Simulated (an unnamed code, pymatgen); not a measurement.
# Which functional gets the lattice constants of CaWO₄ right?

Scheelite (CaWO₄), tetragonal, space group I4₁/a (No. 88), a = 5.243 Å and c = 11.372 Å, as measured (doi:10.2465/jmps.220901). The cell and the atoms were relaxed at zero pressure with three functionals in the unnamed code.

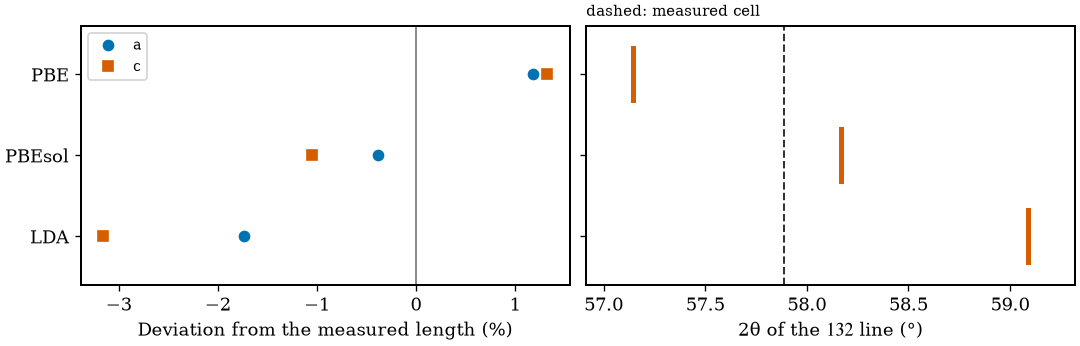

PBEsol comes closest to the measured volume (−1.8 %); LDA gives the smallest cell (−6.5 %) and PBE the largest (+3.7 %). LDA, PBEsol and PBE follow in their usual order: LDA binds most strongly, PBE least. In a powder pattern that matters: with Cu Kα₁ radiation (1.5406 Å) the (132) line stands at 57.89° for the measured cell and between 57.15° and 59.09° for the computed ones. The computed cells leave out thermal expansion and zero-point motion, which usually make a real cell slightly larger; it was measured at 298 K.

| functional | a (Å) | c (Å) | volume (%) |
| --- | --- | --- | --- |
| measured | 5.243 | 11.372 |  |
| LDA | 5.152 | 11.013 | −6.5 |
| PBEsol | 5.223 | 11.253 | −1.8 |
| PBE | 5.304 | 11.523 | +3.7 |

What the underlying runs cost (CaWO4), all on 4 threads of Arm Neoverse V2, shared host:

| program | run | level | atoms | k-mesh | cutoff | wall time |
| --- | --- | --- | --- | --- | --- | --- |
| pymatgen | X-ray powder pattern | – | – | – | – | 1.5 s |
| unnamed code | cell relaxation | PBEsol | 12 | 7×7×7 | 420 eV | 40 s |
| unnamed code | cell relaxation | LDA | 12 | 7×7×7 | 420 eV | 48 s |
| unnamed code | cell relaxation | PBE | 12 | 7×7×7 | 420 eV | 41 s |
